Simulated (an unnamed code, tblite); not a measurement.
**Cis-Zr(NMe2)2(OAc)2 (C₈H₁₈N₂O₄Zr): rung by rung**

Aim: run the singlet of cis-Zr(NMe2)2(OAc)2 (C₈H₁₈N₂O₄Zr) at one geometry on many levels, and compare frontier levels, spin and run time.

Program: unnamed code, Gaussian basis. Level of theory: as each input shows. These are calculated values, not measurements.

Plan: GFN1-xTB, GFN2-xTB, PBE-D4/def2-TZVP, r2SCAN-D4/def2-TZVP, LDA/def2-TZVP, r2SCAN0-D4/def2-TZVP, ωB97M-V/def2-TZVP, PBE-D4/def2-SVP, PBE0-D4/def2-SVP, CCSD(T)/def2-SVP, MP2/def2-TZVP, RPA/def2-TZVP.

2 further runs of the same task are left out: 1 that didn't finish, 1 set aside as unsound or not needed. Runs told in other sessions of the task aren't counted.

### Step 1. The relaxed structure

The geometry is that of the singlet, from an earlier relaxation (PBE-D4/def2-SVP).

33 atoms, charge 0, spin multiplicity 1.

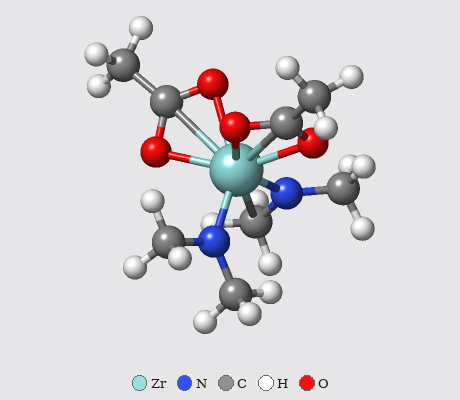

The geometry (zirconium light teal, nitrogen blue, carbon grey, hydrogen white, oxygen red).

Formally the metal is d0. Zr takes a core potential in the def2 sets. No spin-orbit coupling is included.

PBE0-D4/def2-TZVP was run before; its log isn't repeated, and its numbers join the tables.

### Step 2. GFN1-xTB

Tight binding, by tblite at 300 K electronic temperature and without a spin-polarisation term:

```python
tblite.interface.Calculator('GFN1-xTB', numbers, positions, charge=0, uhf=0).singlepoint()
```

Energy -1454.2099 eV, HOMO -9.62 eV, LUMO -7.83 eV.

### Step 3. GFN2-xTB

Tight binding, by tblite at 300 K electronic temperature and without a spin-polarisation term:

```python
tblite.interface.Calculator('GFN2-xTB', numbers, positions, charge=0, uhf=0).singlepoint()
```

Energy -1367.4322 eV, HOMO -8.36 eV, LUMO -6.56 eV.

### Step 4. PBE-D4/def2-TZVP

start.molden holds the orbitals of an earlier run on this state, given as this run's starting guess.

Contents of in.yaml:

```yaml
crystal:
  periodic: [false, false, false]
  atoms:
    - {symbol: Zr, position_ang: [-0.128218, 0.048234, -0.067542]}
    - {symbol: N, position_ang: [-0.363686, -0.391479, 1.901537]}
    - {symbol: C, position_ang: [0.110072, 0.733532, 2.689015]}
    - {symbol: C, position_ang: [-0.874462, -1.497043, 2.676885]}
    - {symbol: H, position_ang: [-0.698523, 1.191455, 3.309230]}
    - {symbol: H, position_ang: [0.502764, 1.545743, 2.030237]}
    - {symbol: H, position_ang: [0.945128, 0.450441, 3.376279]}
    - {symbol: H, position_ang: [-1.206088, -2.309786, 2.003245]}
    - {symbol: H, position_ang: [-0.098373, -1.909913, 3.367583]}
    - {symbol: H, position_ang: [-1.741521, -1.191314, 3.311753]}
    - {symbol: N, position_ang: [1.913528, 0.094790, -0.259366]}
    - {symbol: C, position_ang: [2.483182, 0.673719, -1.463163]}
    - {symbol: C, position_ang: [2.921567, -0.309004, 0.700724]}
    - {symbol: H, position_ang: [3.105382, 1.574722, -1.240264]}
    - {symbol: H, position_ang: [1.686040, 0.988300, -2.170142]}
    - {symbol: H, position_ang: [3.135638, -0.053382, -2.005533]}
    - {symbol: H, position_ang: [2.449578, -0.753247, 1.599652]}
    - {symbol: H, position_ang: [3.614178, -1.074385, 0.271656]}
    - {symbol: H, position_ang: [3.558493, 0.550174, 1.029203]}
    - {symbol: O, position_ang: [-2.206986, 0.983203, -0.560230]}
    - {symbol: C, position_ang: [-1.660251, 2.127463, -0.625476]}
    - {symbol: C, position_ang: [-2.442560, 3.354809, -1.008274]}
    - {symbol: O, position_ang: [-0.391578, 2.228349, -0.383827]}
    - {symbol: H, position_ang: [-3.525087, 3.188755, -0.862458]}
    - {symbol: H, position_ang: [-2.258069, 3.567987, -2.082078]}
    - {symbol: H, position_ang: [-2.091860, 4.231080, -0.431522]}
    - {symbol: O, position_ang: [-0.797199, -2.095542, -0.380084]}
    - {symbol: C, position_ang: [-0.779040, -1.943737, -1.650644]}
    - {symbol: C, position_ang: [-1.136202, -3.078966, -2.569671]}
    - {symbol: O, position_ang: [-0.414323, -0.807740, -2.120554]}
    - {symbol: H, position_ang: [-1.904264, -3.723022, -2.103653]}
    - {symbol: H, position_ang: [-0.229651, -3.697787, -2.734268]}
    - {symbol: H, position_ang: [-1.477599, -2.696440, -3.548222]}
basis:
  gaussian: {orbitals: def2-TZVP, fitting: {mean_field: def2-universal-jkfit}, initial_orbitals: start.molden}
hamiltonian: {xc: pbe, dispersion: d4}
scf: {omitted_lower_state_checks: [starts]}
output: {forces: true, orbitals: {seedname: orbitals}}
```

Launch:

```bash
$ dft run in.yaml --threads 2 --pin off --events-out ev --progress --plain --max-ram 22528MiB --backend cuda --devices 0, --max-vram 18GiB
```

Log (excerpt; [...] marks lines left out):

```text
Functional definition: PBE
  name "PBE"
  cite "Perdew, Burke & Ernzerhof, Phys. Rev. Lett. 77, 3865 (1996) doi:10.1103/PhysRevLett.77.3865"
  parent pbe
[...]
1641 factors; integrals over basis functions are off by at most 9.1e-1 eV
[...]
mean field -21029.84329304 eV, -772.8324864793 hartree, gradient 1.1e-5 eV, S^2 0.000000; 0 other end points of the search recorded, 0 dependent functions left out
[...]
reference -21029.84338450 eV, -772.8324898405 hartree; 62, 62 occupied and 520, 520 virtual orbitals, 1641 factors
Total energy: -21030.75248631 eV, -772.8658987160 hartree
Atom 0 at    -0.128218     0.048234    -0.067542 Å, force     0.023242    -0.006140     0.040356 eV/Å
Atom 1 at    -0.363686    -0.391479     1.901537 Å, force    -0.018591    -0.040666    -0.050319 eV/Å
Atom 2 at     0.110072     0.733532     2.689015 Å, force     0.100590     0.256080     0.229996 eV/Å
Atom 3 at    -0.874462    -1.497043     2.676885 Å, force    -0.102840    -0.218210     0.200585 eV/Å
Atom 4 at    -0.698523     1.191455     3.309230 Å, force     0.188406    -0.139153    -0.172033 eV/Å
Atom 5 at     0.502764     1.545743     2.030237 Å, force    -0.089849    -0.201850     0.156507 eV/Å
Atom 6 at     0.945128     0.450441     3.376279 Å, force    -0.217183     0.044745    -0.185612 eV/Å
Atom 7 at    -1.206088    -2.309786     2.003245 Å, force     0.097370     0.230038     0.184551 eV/Å
[...]
Atom 17 at     3.614178    -1.074385     0.271656 Å, force    -0.191015     0.196075     0.087242 eV/Å
Atom 18 at     3.558493     0.550174     1.029203 Å, force    -0.176801    -0.205529    -0.100012 eV/Å
Atom 19 at    -2.206986     0.983203    -0.560230 Å, force    -0.026852     0.095085    -0.001698 eV/Å
Atom 20 at    -1.660251     2.127463    -0.625476 Å, force    -0.016387    -0.034973    -0.037741 eV/Å
Atom 21 at    -2.442560     3.354809    -1.008274 Å, force    -0.082168     0.135406    -0.051604 eV/Å
Atom 22 at    -0.391578     2.228349    -0.383827 Å, force    -0.041370     0.077532    -0.020512 eV/Å
Atom 23 at    -3.525087     3.188755    -0.862458 Å, force     0.302721     0.047315    -0.036340 eV/Å
Atom 24 at    -2.258069     3.567987    -2.082078 Å, force    -0.045787    -0.060126     0.283632 eV/Å
Atom 25 at    -2.091860     4.231080    -0.431522 Å, force    -0.100383    -0.231504    -0.147505 eV/Å
Atom 26 at    -0.797199    -2.095542    -0.380084 Å, force    -0.056283    -0.073401    -0.044260 eV/Å
Atom 27 at    -0.779040    -1.943737    -1.650644 Å, force     0.061785    -0.007180    -0.008538 eV/Å
Atom 28 at    -1.136202    -3.078966    -2.569671 Å, force    -0.044734    -0.124057    -0.091776 eV/Å
Atom 29 at    -0.414323    -0.807740    -2.120554 Å, force    -0.038414    -0.059918    -0.060774 eV/Å
Atom 30 at    -1.904264    -3.723022    -2.103653 Å, force     0.195807     0.172610    -0.128253 eV/Å
Atom 31 at    -0.229651    -3.697787    -2.734268 Å, force    -0.222839     0.163600     0.045598 eV/Å
Atom 32 at    -1.477599    -2.696440    -3.548222 Å, force     0.085411    -0.099640     0.259805 eV/Å
Dipole moment:     0.019894     0.055437    -0.014640 e Å
Checks for a lower state left out: starts
```

It took 4.9 s on 1 × H100 (card shared with other runs) with 2 threads of AMD EPYC 7R13, shared host; peak host memory 1.1 GiB.

Report: HOMO -4.95 eV, LUMO -1.59 eV.

### Step 5. r2SCAN-D4/def2-TZVP

Changes to in.yaml since step 4:

```diff
@@ -38,4 +38,4 @@
   gaussian: {orbitals: def2-TZVP, fitting: {mean_field: def2-universal-jkfit}, initial_orbitals: start.molden}
-hamiltonian: {xc: pbe, dispersion: d4}
+hamiltonian: {xc: r2scan, dispersion: d4}
 scf: {omitted_lower_state_checks: [starts]}
-output: {forces: true, orbitals: {seedname: orbitals}}
+output: {orbitals: {seedname: orbitals}}
```

Same command.

Log:

```text
Functional definition: r2SCAN
  name "r2SCAN"
  cite "Furness, Kaplan, Ning, Perdew & Sun, J. Phys. Chem. Lett. 11, 8208 (2020) doi:10.1021/acs.jpclett.0c02405"
  cite "Furness, Kaplan, Ning, Perdew & Sun, J. Phys. Chem. Lett. 11, 9248 (2020) doi:10.1021/acs.jpclett.0c03077"
  parent r2scan
  parameter k0 = 0.174
  parameter k1 = 0.065
  parameter a1 = 4.9479
  exchange = r2scan_x(k0 = k0, k1 = k1, a1 = a1)
  correlation = r2scan_c
these checks for a lower state are left out or cut short: starts
1641 factors; integrals over basis functions are off by at most 9.1e-1 eV
mean field evaluation 1: about -21043.0574 eV, gradient 8.5e0 eV
mean field evaluation 2: about -21043.1898 eV, gradient 1.2e-1 eV
mean field evaluation 4: about -21043.2041 eV, gradient 2.4e-4 eV
mean field -21043.20411703 eV, -773.3234877049 hartree, gradient 2.0e-5 eV, S^2 0.000000; 0 other end points of the search recorded, 0 dependent functions left out
reference -21043.20414362 eV, -773.3234886820 hartree; 62, 62 occupied and 520, 520 virtual orbitals, 1641 factors
Total energy: -21043.48392339 eV, -773.3337703987 hartree
Checks for a lower state left out: starts
```

Wall time 4.6 s (1 × H100 (card shared with other runs) with 2 threads of AMD EPYC 7R13, shared host); peak host memory 1.1 GiB.

Report: HOMO -5.13 eV, LUMO -1.38 eV.

### Step 6. LDA/def2-TZVP

Changes to in.yaml since step 5:

```diff
@@ -38,4 +38,4 @@
   gaussian: {orbitals: def2-TZVP, fitting: {mean_field: def2-universal-jkfit}, initial_orbitals: start.molden}
-hamiltonian: {xc: r2scan, dispersion: d4}
+hamiltonian: {xc: lda}
 scf: {omitted_lower_state_checks: [starts]}
-output: {orbitals: {seedname: orbitals}}
+output: {forces: true, orbitals: {seedname: orbitals}}
```

Launched as before.

Log (excerpt; [...] marks lines left out):

```text
Functional definition: SPW92
  name "SPW92"
  cite "Dirac, Proc. Camb. Phil. Soc. 26, 376 (1930) doi:10.1017/S0305004100016108"
  cite "Slater, Phys. Rev. 81, 385 (1951) doi:10.1103/PhysRev.81.385"
  cite "Perdew & Wang, Phys. Rev. B 45, 13244 (1992) doi:10.1103/PhysRevB.45.13244"
[...]
1641 factors; integrals over basis functions are off by at most 9.1e-1 eV
[...]
mean field -20888.20686271 eV, -767.6274436696 hartree, gradient 2.4e-5 eV, S^2 0.000000; 0 other end points of the search recorded, 0 dependent functions left out
[...]
reference -20888.20694649 eV, -767.6274467482 hartree; 62, 62 occupied and 520, 520 virtual orbitals, 1641 factors
Total energy: -20888.20694649 eV, -767.6274467482 hartree
Atom 0 at    -0.128218     0.048234    -0.067542 Å, force    -0.047094     0.025041    -0.031448 eV/Å
[...]
Atom 24 at    -2.258069     3.567987    -2.082078 Å, force    -0.019102    -0.062094     0.221961 eV/Å
Atom 25 at    -2.091860     4.231080    -0.431522 Å, force    -0.047003    -0.188158    -0.106131 eV/Å
Atom 26 at    -0.797199    -2.095542    -0.380084 Å, force     0.034174     0.309181    -0.664518 eV/Å
Atom 27 at    -0.779040    -1.943737    -1.650644 Å, force     0.128437     0.154634     0.133509 eV/Å
Atom 28 at    -1.136202    -3.078966    -2.569671 Å, force     0.096740     0.350699     0.288643 eV/Å
Atom 29 at    -0.414323    -0.807740    -2.120554 Å, force    -0.197982    -0.585767     0.521383 eV/Å
Atom 30 at    -1.904264    -3.723022    -2.103653 Å, force     0.152816     0.140960    -0.065662 eV/Å
Atom 31 at    -0.229651    -3.697787    -2.734268 Å, force    -0.161158     0.139130     0.049853 eV/Å
Atom 32 at    -1.477599    -2.696440    -3.548222 Å, force     0.076311    -0.041593     0.199764 eV/Å
Dipole moment:     0.035352     0.057783    -0.006948 e Å
Checks for a lower state left out: starts
```

Run time: 3.6 s. Hardware: 1 × H100 (card shared with other runs) with 2 threads of AMD EPYC 7R13, shared host; peak host memory 1.1 GiB.

HOMO -5.09 eV, LUMO -1.84 eV.

### Step 7. r2SCAN0-D4/def2-TZVP

Changes to in.yaml since step 6:

```diff
@@ -38,4 +38,4 @@
   gaussian: {orbitals: def2-TZVP, fitting: {mean_field: def2-universal-jkfit}, initial_orbitals: start.molden}
-hamiltonian: {xc: lda}
+hamiltonian: {xc: {name: r2SCAN0}, dispersion: d4}
 scf: {omitted_lower_state_checks: [starts]}
-output: {forces: true, orbitals: {seedname: orbitals}}
+output: {orbitals: {seedname: orbitals}}
```

The command is unchanged.

Log (excerpt; [...] marks lines left out):

```text
Functional definition: r2SCAN0
  name "r2SCAN0"
  cite "Bursch, Neugebauer, Ehlert & Grimme, J. Chem. Phys. 156, 134105 (2022) doi:10.1063/5.0086040"
  cite "Furness, Kaplan, Ning, Perdew & Sun, J. Phys. Chem. Lett. 11, 8208 (2020) doi:10.1021/acs.jpclett.0c02405"
  cite "Furness, Kaplan, Ning, Perdew & Sun, J. Phys. Chem. Lett. 11, 9248 (2020) doi:10.1021/acs.jpclett.0c03077"
  parent r2scan
[...]
1641 factors; integrals over basis functions are off by at most 9.1e-1 eV
[...]
mean field -21039.26023554 eV, -773.1785527333 hartree, gradient 2.2e-5 eV, S^2 0.000000; 0 other end points of the search recorded, 0 dependent functions left out
reference -21039.26025615 eV, -773.1785534909 hartree; 62, 62 occupied and 520, 520 virtual orbitals, 1641 factors
Total energy: -21039.58068752 eV, -773.1903291264 hartree
Checks for a lower state left out: starts
```

Wall time 3.3 s (1 × H100 (card shared with other runs) with 2 threads of AMD EPYC 7R13, shared host); peak host memory 1.1 GiB.

HOMO -6.26 eV, LUMO -0.52 eV.

[end of part 1 of 2]
